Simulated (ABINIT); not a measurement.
# PbSe (Clausthalite): G0W0 with ABINIT, start to end

Aim: the G0W0 gap of PbSe (Clausthalite) on PBE with spin-orbit coupling, step by step.

Calculated with ABINIT 10.8.3; PBE and many-body steps on it, plane waves.

**1. The structure**

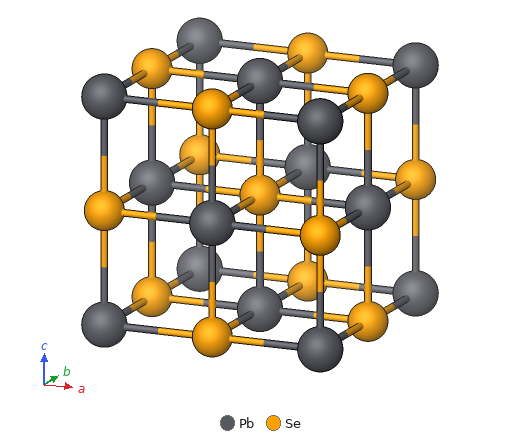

The starting structure, seen slightly off an axis (lead dark grey, selenium orange). This picture shows the conventional cell, with its axes. Some periodic images of atoms are drawn too.

The cell and positions come from the Crystallography Open Database and are kept as given unless a step says otherwise.

**2. Ground state**

This step: ABINIT 10.8.3; DFT, PBE with spin-orbit coupling, plane waves, norm-conserving pseudopotentials.

The ground-state density comes first.

run.abi reads:

```
acell 3*1.0 Angstrom
rprim 
  -0.000000000000 3.060650000000 3.060650000000
  3.060650000000 0.000000000000 3.060650000000
  3.060650000000 3.060650000000 -0.000000000000
ntypat 2
znucl 82 34
natom 2
typat 1 2
xred 
  0.000000000000 0.000000000000 0.000000000000
  0.500000000000 0.500000000000 0.500000000000
pp_dirpath "pseudos"
pseudos "Pb.upf, Se.upf"
ecut 48
nspinor 2
ngkpt 4 4 4
nshiftk 1
shiftk 0 0 0
kptopt 1
chksymbreak 0
nband 56
occopt 1
tolvrs 1e-10
nstep 60
prtwf 0
optforces 0
optstress 0
indata_prefix "in"
outdata_prefix "out"
tmpdata_prefix "tmp"
```

Run with:

```sh
$ OMP_NUM_THREADS=1 mpirun -n 8 abinit run.abi > log
```

Numbers of over 12 decimals in the logs are rounded to 6 here.

The log of the run:

```text
.Version 10.8.3 of ABINIT. v10.8.2 released Aug 2026.

 Symmetries : space group Fm -3 m (#225); Bravais cF (face-center cubic)
================================================================================
 Values of the parameters that define the memory need of the present run
     intxc =       0    ionmov =       0      iscf =       7    lmnmax =      18
     lnmax =      18     mgfft =      54  mpssoang =       5    mqgrid =    3001
     natom =       2  nloc_mem =       1    nspden =       1   nspinor =       2
    nsppol =       1      nsym =      48    n1xccc =    2501    ntypat =       2
    occopt =       1   xclevel =       2
-    mband =          56        mffmem =           1         mkmem =           1
       mpw =        6183          nfft =      157464          nkpt =           8
================================================================================
  Rough estimation (10% accuracy) of disk space for files :
================================================================================

--------------------------------------------------------------------------------
------------- Echo of variables that govern the present computation ------------
--------------------------------------------------------------------------------
 -outvars: echo values of preprocessed input variables --------
            acell      1.8897261259E+00  1.8897261259E+00  1.8897261259E+00 Bohr

      chksymbreak           0
             ecut      4.80000000E+01 Hartree
-          fftalg         312

              ixc     -101130
              kpt      0.00000000E+00  0.00000000E+00  0.00000000E+00
                       2.50000000E-01  0.00000000E+00  0.00000000E+00
                       5.00000000E-01  0.00000000E+00  0.00000000E+00
                       2.50000000E-01  2.50000000E-01  0.00000000E+00
                       5.00000000E-01  2.50000000E-01  0.00000000E+00
                      -2.50000000E-01  2.50000000E-01  0.00000000E+00
                       5.00000000E-01  5.00000000E-01  0.00000000E+00
                      -2.50000000E-01  5.00000000E-01  2.50000000E-01
         kptrlatt        4    0    0      0    4    0      0    0    4
          kptrlen      3.27180586E+01
P           mkmem           1
            natom           2
            nband          56
            ngfft          54      54      54
             nkpt           8
          nspinor           2
            nstep          60
             nsym          48
           ntypat           2
              occ      1.000000  1.000000  1.000000  1.000000  1.000000  1.000000
                       1.000000  1.000000  1.000000  1.000000  1.000000  1.000000
                       1.000000  1.000000  1.000000  1.000000  1.000000  1.000000
                       1.000000  1.000000  1.000000  1.000000  1.000000  1.000000
                       1.000000  1.000000  1.000000  1.000000  1.000000  1.000000
                       1.000000  1.000000  1.000000  1.000000  1.000000  1.000000
                       1.000000  1.000000  1.000000  1.000000  1.000000  1.000000
                       1.000000  1.000000  1.000000  1.000000  0.000000  0.000000
                       0.000000  0.000000  0.000000  0.000000  0.000000  0.000000
                       0.000000  0.000000
        optforces           0
        optstress           0
            prtwf           0
            rprim     -0.0000000000E+00  3.0606500000E+00  3.0606500000E+00
                       3.0606500000E+00  0.0000000000E+00  3.0606500000E+00
                       3.0606500000E+00  3.0606500000E+00 -0.0000000000E+00
          spgroup         225

           tolvrs      1.00000000E-10

             xred      0.0000000000E+00  0.0000000000E+00  0.0000000000E+00
                       5.0000000000E-01  5.0000000000E-01  5.0000000000E-01
            znucl       82.00000   34.00000

================================================================================

 chkinp: Checking input parameters for consistency.

================================================================================
== DATASET  1 ==================================================================
-   mpi_nproc: 8, omp_nthreads: 1 (-1 if OMP is not activated)

--- !DatasetInfo
iteration_state: {dtset: 1, }
dimensions: {natom: 2, nkpt: 8, mband: 56, nsppol: 1, nspinor: 2, nspden: 1, mpw: 6183, }
cutoff_energies: {ecut:  48.0, pawecutdg:  -1.0, }
electrons: {nelect:   4.60000000E+01, charge:   0.00000000E+00, occopt:   1.00000000E+00, tsmear:   1.00000000E-02, }

 Real(R)+Recip(G) space primitive vectors, cartesian coordinates (Bohr,Bohr^-1):
 R(1)=  0.0000000  5.7837903  5.7837903  G(1)= -0.0864485  0.0864485  0.0864485
 R(2)=  5.7837903  0.0000000  5.7837903  G(2)=  0.0864485 -0.0864485  0.0864485
 R(3)=  5.7837903  5.7837903  0.0000000  G(3)=  0.0864485  0.0864485 -0.0864485
 Unit cell volume ucvol=  3.8696136E+02 bohr^3
 Angles (23,13,12)=  6.00000000E+01  6.00000000E+01  6.00000000E+01 degrees

 getcut: wavevector=  0.0000  0.0000  0.0000  ngfft=  54  54  54
         ecut(hartree)=     48.000   => boxcut(ratio)=   2.11753

--- Pseudopotential description ------------------------------------------------
- Pb Generated using ONCVPSP code by D. R. Hamann
- 82.00000  22.00000  180507                  znucl, zion, pspdat
12 -101130 2 -1 1782                          pspcod,pspxc,lmax,lloc,mmax
     nproj     2     4     4     0
     spin-orbit psp
        nprojso     4     4     0
  pspatm : epsatm=   27.18792780
         --- l  ekb(1:nproj) -->
[...]
1    7.409904    1.294736    0.011676    0.003946
             2    3.444475    0.437989    0.001358    0.000148
  spin-orbit 1    1.483409   -0.533195    0.099372   -0.022495
  spin-orbit 2    0.179886   -0.057429    0.015711   -0.000831
 pspatm: atomic psp has been read  and splines computed

- Se Generated using ONCVPSP code by D. R. Hamann
- 34.00000  24.00000  180506                  znucl, zion, pspdat
12 -101130 2 -1 1214                          pspcod,pspxc,lmax,lloc,mmax
     nproj     2     2     2     0
     spin-orbit psp
        nprojso     4     3     0
  pspatm : epsatm=   25.40007005
         --- l  ekb(1:nproj) -->
[...]
2  -10.023456   -4.446239
  spin-orbit 1    0.229742    0.110085   -0.000668   -0.000080
  spin-orbit 2    0.019957    0.015212   -0.000061
 pspatm: atomic psp has been read  and splines computed

   2.41904790E+03                                ecore*ucvol(ha*bohr**3)
--------------------------------------------------------------------------------

_setup2: Arith. and geom. avg. npw (full set) are    6142.953    6142.932

================================================================================

--- !BeginCycle
iteration_state: {dtset: 1, }
solver: {iscf: 7, nstep: 60, nline: 4, wfoptalg: 0, }
tolerances: {tolvrs: 1.00E-10, }

     iter   Etot(hartree)      deltaE(h)  residm     vres2
 ETOT  1  -546.47159435634    -5.465E+02 1.364E+00 4.125E+01
 ETOT  2  -548.24558125201    -1.774E+00 2.662E-02 7.356E+01
 ETOT  3  -548.25132856271    -5.747E-03 3.929E-03 1.616E+01
 ETOT  4  -548.25296597378    -1.637E-03 1.708E-03 7.352E-01
 ETOT  5  -548.25303942008    -7.345E-05 1.518E-03 3.776E-02
 ETOT  6  -548.25304328162    -3.862E-06 1.288E-03 1.066E-03
 ETOT  7  -548.25304330186    -2.024E-08 4.012E-04 1.387E-03
 ETOT  8  -548.25304341885    -1.170E-07 6.428E-04 3.204E-05
 ETOT  9  -548.25304342109    -2.240E-09 1.643E-04 8.882E-07
 ETOT 10  -548.25304342107     2.467E-11 2.335E-04 6.322E-10
 ETOT 11  -548.25304342115    -8.492E-11 5.602E-05 7.796E-12

 At SCF step   11       vres2   =  7.80E-12 < tolvrs=  1.00E-10 =>converged.

--- !ResultsGS
iteration_state: {dtset: 1, }
comment   : Summary of ground state results
lattice_vectors:
- [ -0.0000000,   5.7837903,   5.7837903, ]
- [  5.7837903,   0.0000000,   5.7837903, ]
- [  5.7837903,   5.7837903,  -0.0000000, ]
lattice_lengths: [   8.17951,    8.17951,    8.17951, ]
lattice_angles: [ 60.000,  60.000,  60.000, ] # degrees, (23, 13, 12)
lattice_volume:   3.8696136E+02
convergence: {deltae: -8.492E-11, res2:  7.796E-12, residm:  5.602E-05, diffor:  0.000E+00, }
etotal    :  -5.48253043E+02
entropy   :   0.00000000E+00
fermie    :   2.56966165E-01
cartesian_stress_tensor: null
pressure_GPa: null
xred      :
- [  0.0000E+00,   0.0000E+00,   0.0000E+00, Pb]
- [  5.0000E-01,   5.0000E-01,   5.0000E-01, Se]
cartesian_forces: null
force_length_stats: {min: null, max: null, mean: null, }

 Integrated electronic density in atomic spheres:
 ------------------------------------------------
 Atom  Sphere_radius  Integrated_density
    1        2.00000         17.99368688
    2        2.00000         21.18677940
================================================================================

 ----iterations are completed or convergence reached----

 Mean square residual over all n,k,spin=   25.537E-08; max=  56.017E-06
 reduced coordinates (array xred) for    2 atoms
       0.000000000000      0.000000000000      0.000000000000
       0.500000000000      0.500000000000      0.500000000000
 rms dE/dt=  0.0000E+00; max dE/dt=  0.0000E+00; dE/dt below (all hartree)
    1       0.000000000000      0.000000000000      0.000000000000
    2       0.000000000000      0.000000000000      0.000000000000

 cartesian coordinates (angstrom) at end:
    1      0.000000     0.000000     0.000000
    2      3.060650     3.060650     3.060650
 length scales=  1.889726125908  1.889726125908  1.889726125908 bohr
              =  1.000000000000  1.000000000000  1.000000000000 angstroms
 prteigrs : about to open file out_EIG
 Fermi (or HOMO) energy (hartree) =   0.25697   Average Vxc (hartree)=  -0.37039
 Eigenvalues (hartree) for nkpt=   8  k points:
 kpt#   1, nband= 56, wtk=  0.01563, kpt=  0.0000  0.0000  0.0000 (reduced coord)
  -7.37131   -7.37131   -5.29371   -5.29371   -5.07792   -5.07792   -5.07792   -5.07792
  -4.85034   -4.85034   -3.32285   -3.32285   -2.50219   -2.50219   -2.50219   -2.50219
  -1.49981   -1.49981   -1.49981   -1.49981   -1.46697   -1.46697   -1.46697   -1.46697
  -1.46694   -1.46694   -0.40478   -0.40478   -0.40478   -0.40478   -0.31052   -0.31052
  -0.31052   -0.31052   -0.31052   -0.31052   -0.23873   -0.23873    0.03401    0.03401
   0.17432    0.17432    0.19866    0.19866    0.19866    0.19866    0.37630    0.37630
   0.46323    0.46323    0.46323    0.46323    0.50263    0.50263    0.50266    0.50267
 prteigrs : prtvol=0 or 1, do not print more k-points.

--- !EnergyTerms
iteration_state     : {dtset: 1, }
comment             : Components of total free energy in Hartree
kinetic             :  2.05177723640298E+02
hartree             :  1.99328305468206E+02
xc                  : -6.28294734179105E+01
Ewald energy        : -2.59808509956887E+02
psp_core            :  6.25139389375948E+00
local_psp           : -5.63406759353278E+02
non_local_psp       : -7.29657236953386E+01
total_energy        : -5.48253043421151E+02
total_energy_eV     : -1.49187253250675E+04
band_energy         : -8.96989709748659E+01

== END DATASET(S) ==============================================================
================================================================================

 -outvars: echo values of variables after computation  --------
           etotal     -5.4825304342E+02
            nband          56
             nkpt           8
          spgroup         225
 [... the other variables as echoed above ...]

 Calculation completed.
```

The job ended after 28 s (8 MPI ranks of AMD EPYC 9R45, shared host; peak memory 1 GiB; 3.7 min of CPU time).

This step gave:

| Property | Result |
| --- | --- |
| total energy | -14918.7253 eV |
| gap | 0.1717 eV |
| k of the valence top | 0.5, 0, 0 |
| k of the conduction bottom | 0.5, 0, 0 |
| least direct gap | 0.1717 eV |

The gap is direct, at (0.500, 0.000, 0.000).

(Part 1 of 3 ends here.)

[Paths, hosts, dates, memory and timing lines, banners, echoed tables and standing remarks are left out of the program output.]

[Logs are printed without paths, hosts, clocks, repeated set-up lines and the standing remarks that a program may print on its own settings, such as how far it seeks lower states.]

[Runs of the session that timed out or met a known fault of the program may be left out.]

[Hosts, paths, dates, database ids (printed as entryN), source tags and the programs' standing remarks are cut or masked in the printed files.]

[G0W0 gaps are taken among the corrected bands and points alone; a level outside them can change the order at an edge.]

[Where the unnamed code stands beside ABINIT at settings called matched, ABINIT's density can come from a denser mesh and the files from another edition; pairs whose starting gaps differed by over 0.03 eV were left out, so agreement reads better than it is.]
